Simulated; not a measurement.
# A sum rule for KBr

KBr, cubic, space group Fm3̄m (No. 225), with a = 6.549 Å. The response was computed with PBEsol, from independent transitions between the bands, on a mesh of 10 × 10 × 10 k-points with the bands interpolated in between, with Gaussian lines of 0.17 eV full width.

All transitions between bands add to the electrons' share of the dielectric constant, ε∞, each weighted by the inverse of its energy.

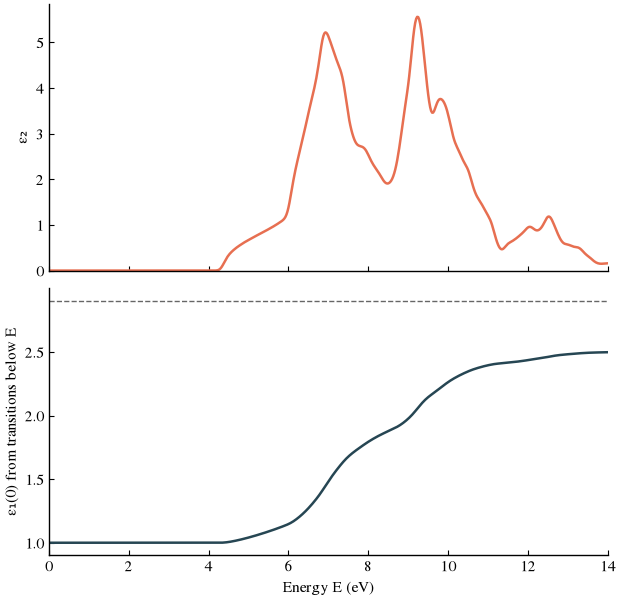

The lower curve adds up the transitions by ε₁(0) = 1 + (2/π) ∫ ε₂(E)/E dE, from zero to the energy on the axis. The dashed line marks where the run's own curve of ε₁ starts, 2.90. Half of what exceeds 1 is reached at 8.9 eV; transitions above 12 eV add 0.47. The integral ends at 2.50; the missing 0.41 belongs to transitions beyond the plot. Weighted with E instead of 1/E, the same integral counts electrons: up to 14 eV it comes to 5.3 electrons for each KBr.

Without local fields ε∞ as a rule comes out larger than with them. No excitons are included, and in a crystal with so wide a gap they dominate the measured onset. PBEsol as a rule gives too small a gap, and with it too large a dielectric constant.

Cost of the run (SCF, optical response and bands, PBEsol, KBr, 2 atoms, k-mesh 6×6×6, cutoff 420 eV, dense mesh 10×10×10): 6.8 s of wall time on 4 threads of Intel Xeon Platinum 8259CL at 2.50GHz (Skylake/Cascade Lake), shared host.
